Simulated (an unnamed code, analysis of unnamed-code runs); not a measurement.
# [AlO4]0 centre in alpha-quartz: hyperfine coupling against experiment

How near does this set-up come to the measured hyperfine coupling? Subject: [AlO4]0 centre in alpha-quartz. Set-up: PBE, 216-site cell, PBE lattice, 420 eV, k: the zone centre alone, started with the impurity moved along one bond. The model is a cell of 216 host atoms with 1 Si taken out and 1 Al put in. The isotropic coupling follows from the spin density at the nucleus, the nuclear g-factor and the total spin. A larger cell tests how far the defect's images disturb the number.

**The experiment.** 17O that bears the hole, isotropic, printed as -26.0 G: -72.86 MHz, by EPR (quoted in “Hybrid functional calculations of the Al impurity in α-quartz: Hole localization and electron paramagnetic resonance parameters”, 2011, Roland Gillen and John Robertson, quoting earlier work (1981)). 27Al, isotropic, printed as -5.8 G: -16.25 MHz, by EPR (quoted in “Hybrid functional calculations of the Al impurity in α-quartz: Hole localization and electron paramagnetic resonance parameters”, 2011, Roland Gillen and John Robertson, quoting earlier work (1981)). The runs below try to reproduce this.

Program: the unnamed code. Level of theory: plane-wave PAW DFT, PBE; relaxation of all atoms of a defect supercell. Results are calculated unless marked as measured.

**1. The structure**

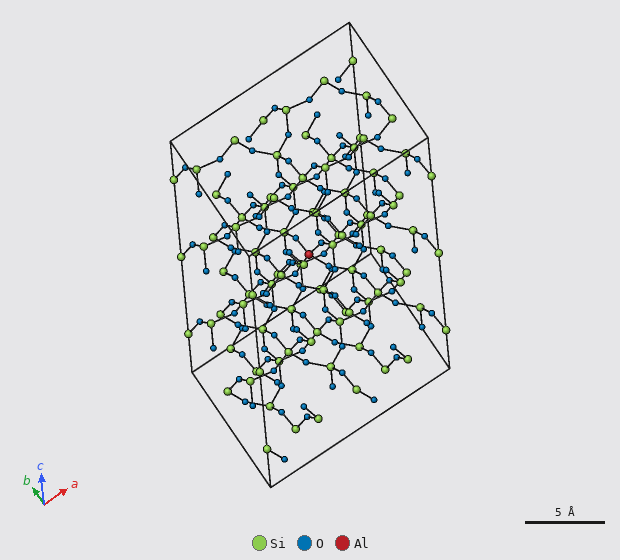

Start, viewed slightly off an axis; silicon green, oxygen blue, aluminium red. Some periodic images of atoms are drawn too.

The cell holds 216 atoms: 71 Si, 144 O and 1 Al. Its edges and angles: a = 14.904 Å, b = 14.904 Å, c = 15.055 Å, α = 70.3°, β = 70.3°, γ = 71.4°. It derives from SiO2 (space group P3_221). Nearest the centre at fractional (0.500, 0.500, 0.508): Al185 at 0.10 Å, O143 at 1.63 Å, O84 at 1.63 Å, O26 at 1.63 Å, O193 at 1.75 Å, Si76 at 3.12 Å, Si127 at 3.12 Å, Si74 at 3.12 Å.

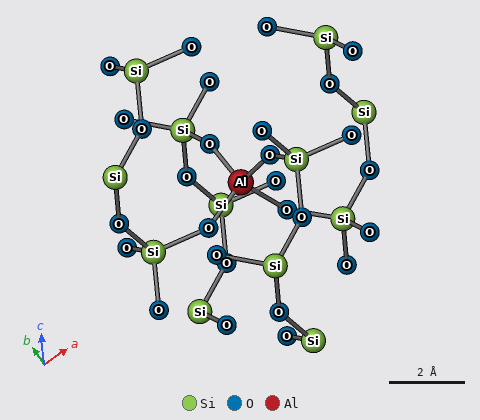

The atoms within 5 Å of the centre.

The host's primitive cell comes from a first run (plane-wave PAW DFT, PBE; relaxation of the host's cell and atoms): vectors of 5.018, 5.018 and 5.509 Å. That is 13.35 Å³ an atom, 6.1 % over the diffraction cell's volume. The supercell is built on it.

**2. Relaxation, charge 0**

Every later number rests on the structure around the defect, so the atoms are relaxed at the host's lattice first.

The input, relax/input.yaml:

```yaml
relax:
  f_tol: 0.02
  max_steps: 80
  random_displacement: { amplitude: 0.01, seed: 769 }
crystal:
  lattice:
    - [-5.01833842, 8.69201712, 11.01794798]
    - [10.03667685, 0.0, 11.01794798]
    - [7.52750764, 13.03802568, 0.0]
  atoms:
    - { symbol: Si, position: [0.047574397, 0.285758936, 0.301617069] }
    - { symbol: Si, position: [0.297574397, 0.035758936, 0.134950402] }
[... 19 atom lines left out ...]
    - { symbol: Si, position: [0.452425603, 0.214241064, 0.523839291] }
[... 3 atom lines left out ...]
    - { symbol: O, position: [0.408999253, 0.488142685, 0.479373838] }
[... 1 atom line left out ...]
    - { symbol: O, position: [0.468839356, 0.261635915, 0.406869383] }
[... 3 atom lines left out ...]
    - { symbol: O, position: [0.341000747, 0.261857315, 0.577468463] }
[... 1 atom line left out ...]
    - { symbol: O, position: [0.281160644, 0.488364085, 0.393852898] }
[... 4 atom lines left out ...]
    - { symbol: Si, position: [0.202425603, 0.464241064, 0.690505958] }
[... 4 atom lines left out ...]
    - { symbol: O, position: [0.408999253, 0.488142685, 0.812707171] }
[... 1 atom line left out ...]
    - { symbol: O, position: [0.468839356, 0.261635915, 0.740202717] }
[... 5 atom lines left out ...]
    - { symbol: O, position: [0.281160644, 0.488364085, 0.727186231] }
[... 5 atom lines left out ...]
    - { symbol: Si, position: [0.452425603, 0.714241064, 0.190505958] }
[... 7 atom lines left out ...]
    - { symbol: O, position: [0.467874297, 0.595934307, 0.216614841] }
[... 7 atom lines left out ...]
    - { symbol: Si, position: [0.297574397, 0.535758936, 0.468283735] }
[... 1 atom line left out ...]
    - { symbol: Si, position: [0.452425603, 0.714241064, 0.523839291] }
[... 1 atom line left out ...]
    - { symbol: Si, position: [0.25, 0.75, 0.341210307] }
[... 2 atom lines left out ...]
    - { symbol: O, position: [0.218839356, 0.511635915, 0.57353605] }
    - { symbol: O, position: [0.468839356, 0.761635915, 0.406869383] }
[... 1 atom line left out ...]
    - { symbol: O, position: [0.467874297, 0.595934307, 0.549948174] }
[... 1 atom line left out ...]
    - { symbol: O, position: [0.341000747, 0.761857315, 0.577468463] }
[... 3 atom lines left out ...]
    - { symbol: O, position: [0.282125703, 0.654065693, 0.425820578] }
[... 1 atom line left out ...]
    - { symbol: Si, position: [0.297574397, 0.535758936, 0.801617069] }
[... 3 atom lines left out ...]
    - { symbol: Si, position: [0.25, 0.75, 0.67454364] }
[... 11 atom lines left out ...]
    - { symbol: O, position: [0.282125703, 0.654065693, 0.759153911] }
    - { symbol: Si, position: [0.547574397, 0.285758936, 0.301617069] }
[... 15 atom lines left out ...]
    - { symbol: O, position: [0.532125703, 0.404065693, 0.259153911] }
[... 1 atom line left out ...]
    - { symbol: Si, position: [0.547574397, 0.285758936, 0.634950402] }
[... 1 atom line left out ...]
    - { symbol: Si, position: [0.702425603, 0.464241064, 0.357172624] }
[... 3 atom lines left out ...]
    - { symbol: O, position: [0.658999253, 0.238142685, 0.646040504] }
[... 3 atom lines left out ...]
    - { symbol: O, position: [0.717874297, 0.345934307, 0.383281508] }
[... 3 atom lines left out ...]
    - { symbol: O, position: [0.531160644, 0.238364085, 0.560519564] }
    - { symbol: O, position: [0.781160644, 0.488364085, 0.393852898] }
    - { symbol: O, position: [0.532125703, 0.404065693, 0.592487244] }
[... 3 atom lines left out ...]
    - { symbol: Si, position: [0.702425603, 0.464241064, 0.690505958] }
[... 2 atom lines left out ...]
    - { symbol: Si, position: [0.75, 0.25, 0.67454364] }
[... 4 atom lines left out ...]
    - { symbol: O, position: [0.717874297, 0.345934307, 0.716614841] }
[... 7 atom lines left out ...]
    - { symbol: Si, position: [0.547574397, 0.785758936, 0.301617069] }
[... 5 atom lines left out ...]
    - { symbol: O, position: [0.658999253, 0.738142685, 0.312707171] }
[... 1 atom line left out ...]
    - { symbol: O, position: [0.718839356, 0.511635915, 0.240202717] }
[... 5 atom lines left out ...]
    - { symbol: O, position: [0.531160644, 0.738364085, 0.227186231] }
[... 4 atom lines left out ...]
    - { symbol: Si, position: [0.797574397, 0.535758936, 0.468283735] }
[... 2 atom lines left out ...]
    - { symbol: Al, position: [0.494519395, 0.498954889, 0.513893031] }
[... 3 atom lines left out ...]
    - { symbol: O, position: [0.718839356, 0.511635915, 0.57353605] }
[... 3 atom lines left out ...]
    - { symbol: O, position: [0.59757424, 0.513116496, 0.403581614] }
[... 1 atom line left out ...]
    - { symbol: O, position: [0.531160644, 0.738364085, 0.560519564] }
[... 7 atom lines left out ...]
    - { symbol: Si, position: [0.5, 0.5, 0.841210307] }
[... 7 atom lines left out ...]
    - { symbol: O, position: [0.591000747, 0.511857315, 0.74413513] }
[... 4 atom lines left out ...]
    - { symbol: O, position: [0.782125703, 0.654065693, 0.759153911] }
basis:
  ecutwfc: 420
  xc_grid: 2
hamiltonian:
  xc: pbe
kpoints:
  mp_grid: { grid: [1, 1, 1] }
magnetization:
  spin_polarized: true
  initial_magnetization: 1
  spin_locking: { lock_magnetization: hard }
scf:
  occupations: { method: fermi_dirac, width: 0.01 }
  max_iter: 120
output:
  forces: true
checkpoint:
  write: "../relax.run"
  compress: false
  write_wavefunctions: true
  write_every: 100000
```

On the command line:

```
dft run input.yaml --threads 4 --pin off --max-ram 14131MiB --backend cpu --events-out ev --progress --plain --runs-dir out
```

Numbers of over 12 decimals in the logs are rounded to 6 here.

The program printed:

```text
[... repeated set-up lines and file paths are left out, and long positions are rounded to six places ...]
Engine: dft, aarch64-unknown-linux-gnu
Pseudopotentials: kind: paw
Pseudopotential: Si, paw, valence charge 4, recommended cutoff 420 eV (normal), Si.paw
Pseudopotential: O, paw, valence charge 6, recommended cutoff 420 eV (normal), O.paw
Pseudopotential: Al, paw, valence charge 3, recommended cutoff 420 eV (normal), Al.paw
Functional definition: PBE
  parameter kappa = 0.804
  parameter beta = 0.066725
  exchange = pbe_x(kappa = kappa, mu = beta*pi^2/3)
  correlation = pbe_c(beta = beta)
Crystal: 216 atoms, lattice volume = 2883.583 Å³
Basis set: ecut = 420 eV, 56325 PW (Γ), exchange–correlation on 200×200×216 points (8 copies of the dense FFT grid, shifted against one another)
Bands: 792, of which v1, the nominal top of the filled ones, is band 576 counted from 1 (575 counted from 0)
Symmetry: 1 space group operations
k-points: 1
Non-local potential: Si, projectors of the file, l = 0: 2, l = 1: 2, l = 2: 2
Non-local potential: O, projectors of the file, l = 0: 2, l = 1: 2, l = 2: 1
Non-local potential: Al, projectors of the file, l = 0: 2, l = 1: 2, l = 2: 1
PAW form: soft (Blöchl's): semilocal exchange-correlation on the pseudo side does not see the compensation charge
PAW one-centre angular grid: Si, 110 points (default); XC on 64 Gauss nodes
PAW one-centre angular grid: O, 110 points (default); XC on 64 Gauss nodes
PAW one-centre angular grid: Al, 110 points (default); XC on 64 Gauss nodes
Initial density: superposition of atomic densities (chi_scale 0.1, normalization cell, long waves kept (reshape's long-wave potential 0.02 eV rms))
Starting moments: Σ|m| = 1 μB on 216 of 216 sites
Initial wavefunctions: pseudopotential atomic-orbital guess
Functional: x = pbe(κ = 0.804, μ = 0.219515), c = pbe(β = 0.066725)
SCF iter   1: F=—  HF=-127752.926309 eV  |F-HF|=—  |Δ(HF+E_count)|=         —  Δρ=6.32e-2 (↑6.32e-2 ↓6.28e-2)  dr2=4.24e2  dr2_m=1.52e-2  M=1.000 μB ∫|m|=1.010 μB  β_m=0.30  ethr=3.10e-3  ⟨swp⟩=6.0  Hψ=6430  notcnv=0  defer=368
preconditioner: auto → Kerker (q_TF=auto, 2.341 Å⁻¹)  [metal: Δε(μ)=0.011 eV  Ē_g=17.817 eV  σ=0.010 eV  W_gap=0.26  n_scr=624 (ndim 8)  ℏωp=23.5 eV  f_vac=0.012  D(μ)=66.00/eV (n_scr^D=414)]
spin=Collinear: Kerker preconditioning applied to the charge; magnetization (m = ρ↑ − ρ↓) channel mixes plain (no charge-response kernel on spin).
SCF iter   2: F=—  HF=-127662.091187 eV  |F-HF|=—  |Δ(HF+E_count)|=    9.08e1  Δρ=3.37e-2 (↑3.37e-2 ↓3.35e-2)  dr2=1.30e2  dr2_m=6.50e-2  M=1.000 μB ∫|m|=1.034 μB  β_m=0.46  ethr=3.10e-3  ⟨swp⟩=2.0  Hψ=2922  notcnv=0  defer=418
SCF iter   3: F=—  HF=-127630.467520 eV  |F-HF|=—  |Δ(HF+E_count)|=    3.16e1  Δρ=1.37e-2 (↑1.31e-2 ↓1.37e-2)  dr2=1.30e1  dr2_m=8.13e-2  M=1.000 μB ∫|m|=1.097 μB  β_m=0.72  ethr=3.10e-3  ⟨swp⟩=2.0  Hψ=2330  notcnv=0  defer=418
SCF iter   4: F=—  HF=-127631.938861 eV  |F-HF|=—  |Δ(HF+E_count)|=    1.47e0  Δρ=1.48e-2 (↑5.19e-3 ↓1.48e-2)  dr2=1.06e1  dr2_m=8.75e-1  M=1.000 μB ∫|m|=1.227 μB  β_m=0.57  ethr=1.13e-3  ⟨swp⟩=3.0  Hψ=2712  notcnv=0  defer=418
SCF iter   5: F=—  HF=-127630.581313 eV  |F-HF|=—  |Δ(HF+E_count)|=    1.36e0  Δρ=5.07e-3 (↑1.84e-3 ↓5.07e-3)  dr2=1.26e0  dr2_m=1.50e-1  M=1.000 μB ∫|m|=1.149 μB  β_m=0.78  ethr=9.17e-4  ⟨swp⟩=2.5  Hψ=2705  notcnv=0  defer=418
SCF iter   6: F=—  HF=-127630.863812 eV  |F-HF|=—  |Δ(HF+E_count)|=   2.82e-1  Δρ=2.86e-3 (↑1.28e-3 ↓2.86e-3)  dr2=4.46e-1  dr2_m=4.14e-2  M=1.000 μB ∫|m|=1.102 μB  β_m=0.89  ethr=1.09e-4  ⟨swp⟩=2.0  Hψ=2345  notcnv=0  defer=418
SCF iter   7: F=—  HF=-127631.322830 eV  |F-HF|=—  |Δ(HF+E_count)|=   4.59e-1  Δρ=8.35e-3 (↑1.49e-3 ↓8.35e-3)  dr2=2.95e0  dr2_m=3.97e-1  M=1.000 μB ∫|m|=1.171 μB  β_m=0.64  ethr=3.87e-5  ⟨swp⟩=4.0  Hψ=2920  notcnv=0  defer=418  recentre
SCF iter   8: F=—  HF=-127631.077924 eV  |F-HF|=—  |Δ(HF+E_count)|=   2.45e-1  Δρ=3.34e-3 (↑7.34e-4 ↓3.34e-3)  dr2=4.69e-1  dr2_m=5.99e-2  M=1.000 μB ∫|m|=1.110 μB  β_m=0.50  ethr=3.87e-5  ⟨swp⟩=3.5  Hψ=2867  notcnv=0  defer=418
SCF iter   9: F=—  HF=-127631.055201 eV  |F-HF|=—  |Δ(HF+E_count)|=   2.27e-2  Δρ=1.67e-3 (↑3.58e-4 ↓1.67e-3)  dr2=1.19e-1  dr2_m=1.55e-2  M=1.000 μB ∫|m|=1.093 μB  β_m=0.45  ethr=3.87e-5  ⟨swp⟩=2.5  Hψ=2383  notcnv=0  defer=418
SCF iter  10: F=—  HF=-127631.052638 eV  |F-HF|=—  |Δ(HF+E_count)|=   2.56e-3  Δρ=6.52e-4 (↑2.28e-4 ↓6.52e-4)  dr2=1.84e-2  dr2_m=2.46e-3  M=1.000 μB ∫|m|=1.089 μB  β_m=0.44  ethr=1.03e-5  ⟨swp⟩=3.0  Hψ=2063  notcnv=0  defer=418
SCF iter  11: F=—  HF=-127631.056339 eV  |F-HF|=—  |Δ(HF+E_count)|=   3.70e-3  Δρ=3.95e-4 (↑1.10e-4 ↓3.95e-4)  dr2=6.26e-3  dr2_m=8.99e-4  M=1.000 μB ∫|m|=1.089 μB  β_m=0.52  ethr=1.59e-6  ⟨swp⟩=2.0  Hψ=2378  notcnv=0  defer=418
SCF iter  12: F=—  HF=-127631.062859 eV  |F-HF|=—  |Δ(HF+E_count)|=   6.52e-3  Δρ=5.78e-4 (↑9.85e-5 ↓5.78e-4)  dr2=1.12e-2  dr2_m=2.06e-3  M=1.000 μB ∫|m|=1.087 μB  β_m=0.39  ethr=5.44e-7  ⟨swp⟩=2.0  Hψ=2068  notcnv=0  defer=418
SCF iter  13: F=—  HF=-127631.062988 eV  |F-HF|=—  |Δ(HF+E_count)|=   1.29e-4  Δρ=3.66e-4 (↑6.76e-5 ↓3.66e-4)  dr2=4.53e-3  dr2_m=8.24e-4  M=1.000 μB ∫|m|=1.087 μB  β_m=0.52  ethr=5.44e-7  ⟨swp⟩=2.0  Hψ=1890  notcnv=0  defer=418
[...]
SCF 1 converged in 18 iterations: F = -127631.063116 eV  dr2 = 6.02e-7
  greatest PAW one-centre occupation: 0.872 electrons in one spin orbital (limit 2), on the O atom at site 192 (counted from 0), in its partial waves of l = 0
relax step   1: F+E_penalty+E_count = -127631.06311615 eV  Δ(F+E_penalty+E_count) = +0.000e0 eV  max|allowed force component| = 4.732e0 eV/Å  Δτ_max = 0.0000 Å  (18 SCF iters, dr2 threshold 1.00e-5 eV, accepted)
[...]
relax step   2: F+E_penalty+E_count = -127631.94446185 eV  Δ(F+E_penalty+E_count) = -8.813e-1 eV  max|allowed force component| = 2.608e0 eV/Å  Δτ_max = 0.0564 Å  (11 SCF iters, dr2 threshold 1.00e-4 eV, accepted)
relax step   3: F+E_penalty+E_count = -127632.55914672 eV  Δ(F+E_penalty+E_count) = -6.147e-1 eV  max|allowed force component| = 1.659e-1 eV/Å  Δτ_max = 0.1154 Å  (10 SCF iters, dr2 threshold 1.00e-4 eV, accepted)
relax step   4: F+E_penalty+E_count = -127632.55968380 eV  Δ(F+E_penalty+E_count) = -5.371e-4 eV  max|allowed force component| = 2.571e-1 eV/Å  Δτ_max = 0.0698 Å  (10 SCF iters, dr2 threshold 1.72e-6 eV, accepted)
relax step   5: F+E_penalty+E_count = -127632.56769295 eV  Δ(F+E_penalty+E_count) = -8.009e-3 eV  max|allowed force component| = 1.185e-1 eV/Å  Δτ_max = 0.0763 Å  (12 SCF iters, dr2 threshold 4.13e-6 eV, accepted)
relax step   6: F+E_penalty+E_count = -127632.57363311 eV  Δ(F+E_penalty+E_count) = -5.940e-3 eV  max|allowed force component| = 2.728e-2 eV/Å  Δτ_max = 0.0264 Å  (10 SCF iters, dr2 threshold 2.98e-6 eV, accepted)
[...]
relax step   7: F+E_penalty+E_count = -127632.57390898 eV  Δ(F+E_penalty+E_count) = -2.759e-4 eV  max|allowed force component| = 7.304e-3 eV/Å  Δτ_max = 0.0049 Å  (10 SCF iters, accepted)
NSCF: frozen V_eff on 1 k-points
the band table was solved once a step of the walk had ended and its energy, with any forces and stress, was formed, with the checks that follow a solve (6691 applications of the Hamiltonian). They found nothing against the state; [...]
SCF converged after 10 iterations
Stability checked in part: among states of this total moment the steps that led to this state did not find it unstable. No probe was made; neither looks for a lower state of another moment (fixed_total_moment; see scf.lower_state_search)
Magnetization: 1.0000 μB (576.0000 up, 575.0000 down)
Absolute magnetization: 1.1062 μB (∫|ρ↑−ρ↓|, with the PAW one-centre terms)
Spin contamination: 0.0013 ħ² per cell (⟨S²⟩ above its minimum at these occupations)
Per-site moments (μB) at R_I (Å): [(6.055725603300196e-8, 0.670204), (-3.6089310122278774e-6, 0.670301), (-5.040267170926841e-6, 0.670241), [... 213 left out ...]
Free energy (F): -127632.573909 eV
Harris-Foulkes:  -127632.573909 eV  (|F-HF|=3.52e-9)
Internal energy: -127632.572706 eV  (E = F + TS)
E sigma→0 (E₀):  -127632.573308 eV
Entropy (-TS):   -0.001203 eV (-0.006 meV/atom)
Fermi energy:    2.152313 (↑ 4.853703, ↓ 2.152311) eV
--- Per-component energies (eV) ---
  E_band       = -5475.451841
  E_kinetic    = 28875.224299
  E_local      = -73191.587394  (includes V_loc(G=0)·N_el)
  E_nonlocal   = 8613.701526
  E_hartree    = 26373.677540
  E_xc         = -14665.017606
  E_vxc        = -17018.409357  (∫ρ·V_xc dr)
  E_paw        = -59791.636674  (= ΣΔE_a)
  E_vpaw       = -5502.108774  (= ΣTr[D̂ρ^β])
  E_aug_tail   = 0.373866  (compensation charges beyond the density's cutoff)
  E_ewald      = -43847.308263
  E_smearing   = -0.001203  (= −TS)
  E_closure    = -0.000000  (closes the sum)
  Σ components = -127632.573909   (vs F -127632.573909, Δ=0.00e0)
--- Forces (eV/Å), atoms counted from 1 ---
  atom   1  Si     0.00163551    -0.00197440    -0.00117008
  atom   2  Si     0.00142407     0.00027957    -0.00150518
  [... 23 atoms left out ...]
  atom  26  O     -0.00016098     0.00265714    -0.00132704
  [... 47 atoms left out ...]
  atom  74  Si     0.00094149    -0.00035875     0.00376336
  [... 1 atom left out ...]
  atom  76  Si    -0.00173847     0.00103382    -0.00469369
  [... 7 atoms left out ...]
  atom  84  O      0.00087840    -0.00060293    -0.00109533
  [... 42 atoms left out ...]
  atom 127  Si    -0.00427639    -0.00378293    -0.00480085
  [... 1 atom left out ...]
  atom 129  Si     0.00187712    -0.00060458    -0.00221581
  [... 11 atoms left out ...]
  atom 141  O      0.00055569     0.00015254    -0.00071707
  [... 1 atom left out ...]
  atom 143  O      0.00038693     0.00206928     0.00332716
  [... 41 atoms left out ...]
  atom 185  Al    -0.00206681    -0.00579138     0.00282553
  [... 7 atoms left out ...]
  atom 193  O     -0.00176112     0.00203740    -0.00123554
  [... 23 atoms left out ...]
  max |Σ_I F_I| component: 2.20e-5 eV/Å
--- Band table (eV) ---
  k-point 0 ↑: bands = ["-17.2411", "-16.9966", "-16.9938", "-16.9886", [... 784 left out ...] "13.7961", "13.8170", "13.8563", "13.8583"]
  k-point 0 ↓: bands = ["-17.2382", "-16.9938", "-16.9907", "-16.9869", [... 784 left out ...] "13.7975", "13.8204", "13.8582", "13.8603"]
--- Relaxed structure (7 steps of the walk, 7 accepted, 0 SCFs on fresh bases) ---
  F+E_penalty+E_count = -127632.57390898 eV   max|allowed force component| = 7.304e-3 eV/Å
  atoms:
    - { symbol: Si, position: [0.047573, 0.285709, 0.300977] }
    - { symbol: Si, position: [0.297125, 0.035923, 0.135145] }
    [... 23 atoms left out ...]
    - { symbol: O, position: [0.403294, 0.483769, 0.483313] }
    [... 47 atoms left out ...]
    - { symbol: Si, position: [0.294492, 0.535249, 0.468356] }
    [... 1 atom left out ...]
    - { symbol: Si, position: [0.449232, 0.720393, 0.524913] }
    [... 7 atoms left out ...]
    - { symbol: O, position: [0.460680, 0.603670, 0.557115] }
    [... 42 atoms left out ...]
    - { symbol: Si, position: [0.551288, 0.280412, 0.637714] }
    [... 1 atom left out ...]
    - { symbol: Si, position: [0.704959, 0.464571, 0.354581] }
    [... 11 atoms left out ...]
    - { symbol: O, position: [0.533583, 0.235910, 0.561400] }
    [... 1 atom left out ...]
    - { symbol: O, position: [0.539902, 0.397109, 0.600176] }
    [... 41 atoms left out ...]
    - { symbol: Al, position: [0.500044, 0.500088, 0.512436] }
    [... 7 atoms left out ...]
    - { symbol: O, position: [0.595818, 0.516247, 0.406907] }
    [... 23 atoms left out ...]
```

The job ended after 34 min (4 threads of Arm Neoverse V1, shared host; peak memory 11 GiB; 2.3 h of CPU time).

(Part 1 of 2 ends here.)

[Logs are printed without paths, hosts, clocks, repeated set-up lines and the standing remarks that a program may print on its own settings, such as how far it seeks lower states.]

[Hosts, paths, dates, database ids (printed as entryN), source tags and the programs' standing remarks are cut or masked in the printed files.]

[For some hosts the program warned that the k-mesh of the response run may be too coarse for force constants and the static dielectric constant; such warnings are not shown here.]
